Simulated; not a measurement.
# CdS (F-43m): V_S, q = +2, part 2 of 2

How does the lattice of CdS (F-43m) respond to V_S at charge +2, and which states lie at the filling edge? The model is a cell of 54 host atoms with 1 S taken out.

Plane-wave PAW DFT, r2SCAN; relaxation and single points of a defect supercell at fixed charge in a uniform background.

So far: Set-up; Relaxation, r2SCAN.

## (3) Single point on the relaxed structure

Level of this step: plane-wave PAW DFT, r2SCAN; single point of a charged defect supercell on the structure relaxed with r2SCAN; PAW set soft_1.

The relaxed structure is kept and the sampling changed to a 2×2×2 shifted mesh. This run also reports how far each state near the gap is spread.

The sampling is now a 2×2×2 shifted mesh.

The input, qp2.point/input.yaml:

```yaml
crystal:
  checkpoint: "../qp2.relax.run"
  host: checkpoint
total_charge: 2
basis:
  ecutwfc: 500
  xc_grid: 2
hamiltonian:
  xc: r2scan
  pseudopotentials: { kind: paw, paw: { folder: soft_1 } }
kpoints:
  mp_grid: { grid: [2, 2, 2], shift: [0.5, 0.5, 0.5] }
scf:
  occupations: { method: fermi_dirac, width: 0.01 }
  max_iter: 80
output:
  forces: true
  eigenvalues: true
  charged_corrections:
    epsilon: 6.49
    static_epsilon: 10.34
    defect_position: [0.25, 0.583333, 0.583333]
  eigenstates: { localisation: true }
  populations: true
  band_densities: [{ bands: [v1, v1] }, { bands: [c1, c1] }]
  write_density: true
  write_potential: true
  volumetric_format: npy
  elf: true
checkpoint:
  read: "../qp2.relax.run"
  write: "../qp2.point.run"
  compress: false
  write_wavefunctions: false
  write_every: 100000
```

On the command line:

```
> dft run input.yaml --threads 6 --pin off --max-ram 37683MiB --backend cuda --events-out ev --progress --plain --runs-dir out
```

Numbers of over 12 decimals in the logs are rounded to 6 here.

The log of the run:

```text
[...]
crystal.checkpoint: the structure is that of <dir>, a `relax` run, at its step 7: its result, under r2scan at a charge of 2 e; 53 atoms read, 0 with a starting moment; crystal.structure_sha256 for this input is
[...]
GPU FFT provider: cuFFT
GPU libraries: cuBLAS 13.8.2, cuFFT 12.4.0, cuSOLVER 12.3.4
Crystal: 53 atoms, lattice volume = 1371.338 Å³
Basis set: ecut = 500 eV, 34717 PW (Γ), exchange–correlation on 192×192×192 points (8 copies of the dense FFT grid, shifted against one another)
Bands: 417, of which v1, the nominal top of the filled ones, is band 347 counted from 1 (346 counted from 0)
Symmetry: 1 space group operations
[...]
k-points: 4 of 8 (time reversal used)
[...]
Stability of the state it starts from, as read at its close in the unpolarized treatment: not read negative (Ritz values of 1 − χ₀K, real part plus size of imaginary part, from 0.93 to 1.1, by its mixing steps under no symmetry)
[...]
GPU buffer pool allocated for 884736 grid points (all kernels)
[...]
SCF iter   7: F=-246849.186516 eV  HF=-246849.186516 eV  |F-HF|=1.25e-7  |Δ(HF+E_count)|=   1.70e-7  Δρ=1.45e-6  dr2=7.46e-8  dr2_τ=1.26e-9  ethr=1.44e-11  ⟨swp⟩=22.0  Hψ=23347  notcnv=0
SCF 1 converged in 7 iterations: F = -246849.186516 eV  dr2 = 7.46e-8
[...]
SCF converged after 7 iterations
Free energy (F): -246849.186516 eV
[...]
Internal energy: -246849.186516 eV  (E = F + TS)
E sigma→0 (E₀):  -246849.186516 eV
Fermi energy:    7.090478 eV
[...]
--- Forces (eV/Å), atoms counted from 1 ---
  atom   1  Cd     0.02257148     0.02692180     0.02669209
  atom   2  S     -0.02366080    -0.02688853    -0.02536649
  [... 3 atoms left out ...]
  atom   6  S      0.00649745    -0.03016851    -0.03531398
  [... 6 atoms left out ...]
  atom  13  S      0.00481848    -0.03606801    -0.03213490
  [... 2 atoms left out ...]
  atom  16  Cd     0.02169365     0.00617474     0.01370545
  [... 4 atoms left out ...]
  atom  21  S     -0.03596761    -0.03174403     0.00390971
  [... 3 atoms left out ...]
  atom  25  S     -0.03493814     0.00834599    -0.02975179
  [... 2 atoms left out ...]
  atom  28  Cd     0.00899313     0.02247766     0.01260739
  [... 3 atoms left out ...]
  atom  32  Cd     0.01177483     0.00917821     0.02399134
  [... 1 atom left out ...]
  atom  34  Cd     0.00588611     0.00870123     0.01162352
  [... 12 atoms left out ...]
  atom  47  S     -0.02861131     0.00822955    -0.03771091
  [... 3 atoms left out ...]
  atom  51  S     -0.03537161    -0.03611143     0.00263852
  [... 2 atoms left out ...]
  max |Σ_I F_I| component: 4.37e-4 eV/Å
--- Charged-cell corrections in eV (Makov–Payne, q = +2.000 e, ε = 6.490 of the electrons, 10.340 with the ions) ---
[...]
E_corr1          = +1.153618  (monopole, q²α_M/2εL)
  F Makov-Payne    = n/a  (the rows are of the electrons' constant alone; dft place-levels tells what screens the charge)
[...]
--- Band table (eV) ---
[...]
[... further k-points left out ...]
--- Löwdin populations: 53 sites ---
  site symbol       q [e]
     0     Cd     18.6943
     1      S      7.0894
  [... 3 atoms left out ...]
     5      S      7.0802
  [... 6 atoms left out ...]
    12      S      7.0803
  [... 2 atoms left out ...]
    15     Cd     18.7406
  [... 4 atoms left out ...]
    20      S      7.0804
  [... 3 atoms left out ...]
    24      S      7.0803
  [... 2 atoms left out ...]
    27     Cd     18.7406
  [... 3 atoms left out ...]
    31     Cd     18.7406
  [... 1 atom left out ...]
    33     Cd     18.7409
  [... 12 atoms left out ...]
    46      S      7.0803
  [... 3 atoms left out ...]
    50      S      7.0803
  [... 2 atoms left out ...]
  spilling = 0.006905 (of n_electrons = 694.000000)
--- Band densities, each state counted as filled ---
  window                                       electrons  max residual (eV)  cut levels
  bands: [v1, v1]                               2.000000             2.7e-9           1
  bands: [c1, c1]                               2.000000             4.6e-4           0
```

Elapsed: 11 s, on 1 × NVIDIA H100 80GB HBM3 with 6 threads of AMD EPYC 7R13 (Zen 3), shared host; peak memory 3 GiB.

Under r2SCAN at a 2×2×2 shifted mesh the largest force component on this structure is 0.04 eV/Å.

From eigenstates.tsv, first k-point; energies on the run's zero. The participation number counts the atoms that a state is spread over, of 53; bands count from 0.

| spin | band | energy (eV) | occupation | participation | largest share on | share |
| --- | --- | --- | --- | --- | --- | --- |
| both | 341 | 5.624 | 2.00 | 34.5 | S41 | 0.04 |
| both | 342 | 5.682 | 2.00 | 30.8 | S37 | 0.06 |
| both | 343 | 5.776 | 2.00 | 36.8 | S37 | 0.04 |
| both | 344 | 5.776 | 2.00 | 36.8 | S37 | 0.04 |
| both | 345 | 6.115 | 2.00 | 31.8 | S31 | 0.05 |
| both | 346 | 6.115 | 2.00 | 31.8 | S53 | 0.05 |
| both | 347 | 8.059 | 0.00 | 47.4 | Cd34 | 0.04 |
| both | 348 | 9.085 | 0.00 | 16.9 | Cd32 | 0.12 |
| both | 349 | 9.288 | 0.00 | 31.7 | Cd34 | 0.12 |
| both | 350 | 9.610 | 0.00 | 23.6 | Cd16 | 0.12 |
| both | 351 | 9.610 | 0.00 | 23.6 | Cd32 | 0.14 |

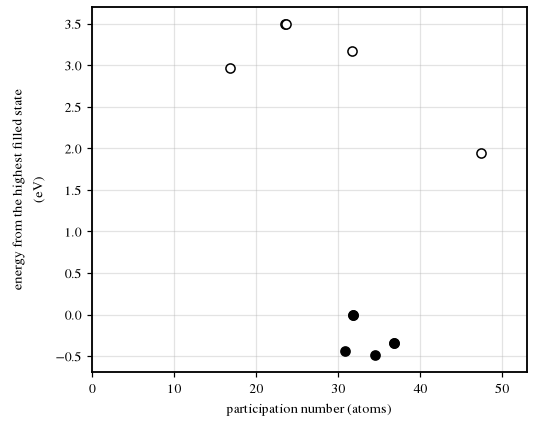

States next to the filling edge at the first k-point: energy against spread. Filled marks are occupied, open marks empty.

Under r2SCAN at the first k-point of a 2×2×2 shifted mesh, the highest filled state is spread over 32 of 53 atoms, and the lowest empty one, 1.94 eV above it, is spread over 47 of 53 atoms.

Valence electrons by atom (Löwdin), nearest atoms first, with the excess over far atoms of the same element, which can also hold differences between inequivalent host sites (the log counts sites from 0):

| atom | distance from the centre (Å) | electrons | excess |
| --- | --- | --- | --- |
| Cd34 | 3.14 | 18.741 | 0.040 |
| Cd32 | 3.14 | 18.741 | 0.039 |
| Cd28 | 3.14 | 18.741 | 0.039 |
| Cd16 | 3.15 | 18.741 | 0.039 |
| S21 | 4.17 | 7.080 | -0.011 |
| S25 | 4.17 | 7.080 | -0.011 |
| S13 | 4.17 | 7.080 | -0.011 |
| S6 | 4.17 | 7.080 | -0.011 |

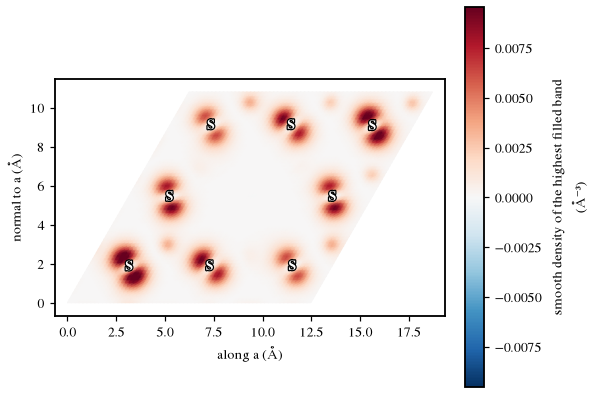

Smooth density of the highest filled band in the ac plane at fractional y = 0.583, through the centre, with atoms of S within 0.45 Å of it.

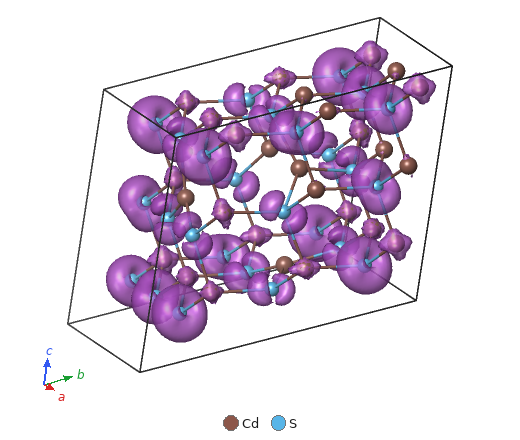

Surface of smooth density of the highest filled band = 0.0064 Å⁻³, which holds about 50 % of the integral of its size.

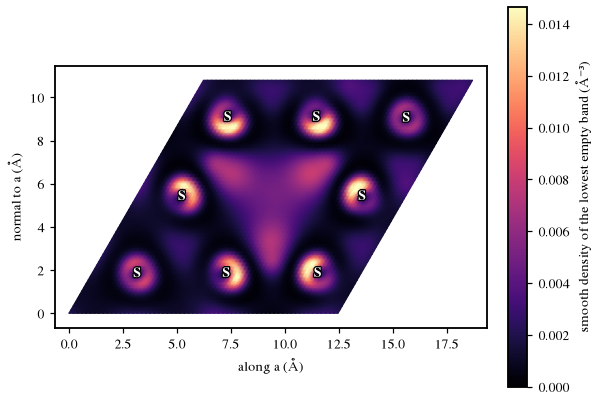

Smooth density of the lowest empty band in the ac plane at fractional y = 0.583, through the centre, with atoms of S within 0.45 Å of it.

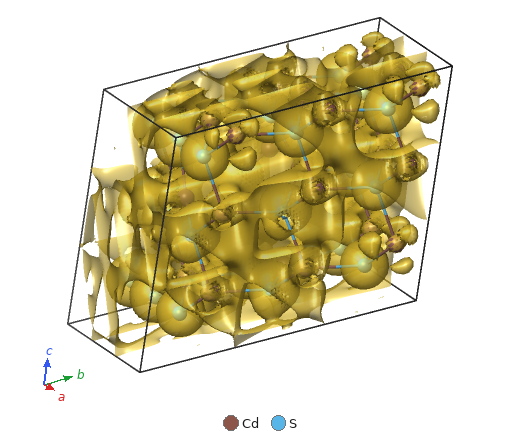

Surface of smooth density of the lowest empty band = 0.0013 Å⁻³, which holds about 70 % of the integral of its size.

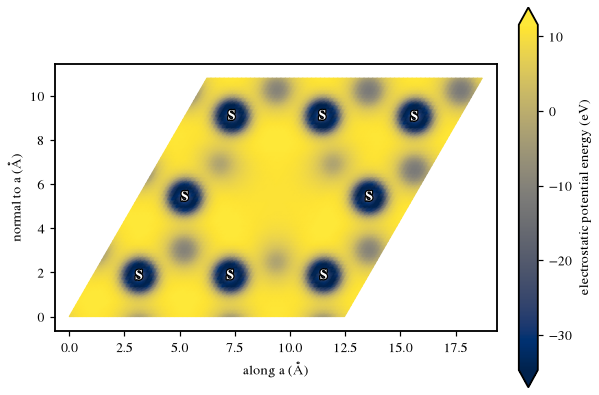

Electrostatic potential energy in the ac plane at fractional y = 0.583, through the centre, with atoms of S within 0.45 Å of it. With pseudopotentials it is smooth inside the atoms' cores, unlike the true potential.

From the caveats of place-levels on the r2SCAN run of this state at a 2×2×2 shifted mesh, each cut to its opening words:

- charge +2: it parts from the run at its places by a charge that spreads by about 2.8 Å along one vector (1.8 Å or more is wide), by its potential at epsilon 6.49, taken [...]
- charge +2: its alignment with the host at atomic sites is doubtful: the mean over the far sites moves by -0.1260 eV from their farther parts to their nearer, more than [...]

## (4) Summary of results

| Property | Result |
| --- | --- |
| charge | +2 |
| total moment | none, the run has no spin polarisation |
| energy gained in the first finished relaxation of this state as set up | 1.83 eV, from the randomly displaced start |
| largest displacement from the ideal sites | 0.60 Å |
| atoms nearest to the centre | Cd 3.14, Cd 3.14, Cd 3.14, Cd 3.15, S 4.17, S 4.17, S 4.17, S 4.17, S 4.17, S 4.17, S 4.17, S 4.17, S 4.17, S 4.18 Å |
| highest filled state at the first k-point | spread over 32 of 53 atoms |
| lowest empty state at the first k-point | 1.94 eV above it, spread over 47 of 53 atoms |

**Reading.** At charge +2 the cell relaxes by 1.83 eV from its start (a figure that depends in part on that start) in its first finished relaxation; after the last one (r2SCAN) atoms stand up to 0.60 Å from the ideal sites; at the first k-point the highest filled state is spread over 32 of 53 atoms and the lowest empty one lies 1.94 eV above it. place-levels (r2SCAN) holds charge +2 at 0 μB, and puts (+2/+1) at 1.48 eV (no change of the lowest state) above the valence top, with a gap of 1.54 eV. The energy fell by 1.827 eV from the randomly displaced start; against the sites as typed, Cd28 ends farthest off, by 0.60 Å, once the mean shift is taken out. Against a neutral run at the same places, place-levels reads the difference in charge as wide (2.78 Å where it is widest against the cell, wide from 1.76 Å); the carrier so read can be that of either run. What this leaves open: r2SCAN makes the gap too small and tends to spread out bound carriers; spin–orbit coupling, which can matter with heavy atoms, is left out.

[Logs are printed without paths, hosts, clocks, repeated set-up lines and the standing remarks that a program may print on its own settings, such as how far it seeks lower states.]

[Hosts, paths, dates, database ids (printed as entryN), source tags and the programs' standing remarks are cut or masked in the printed files.]

[A defect's name tells the site on which it was built; relaxed atoms can leave that site.]

[For some hosts the program warned that the k-mesh of the response run may be too coarse for force constants and the static dielectric constant; such warnings are not shown here.]
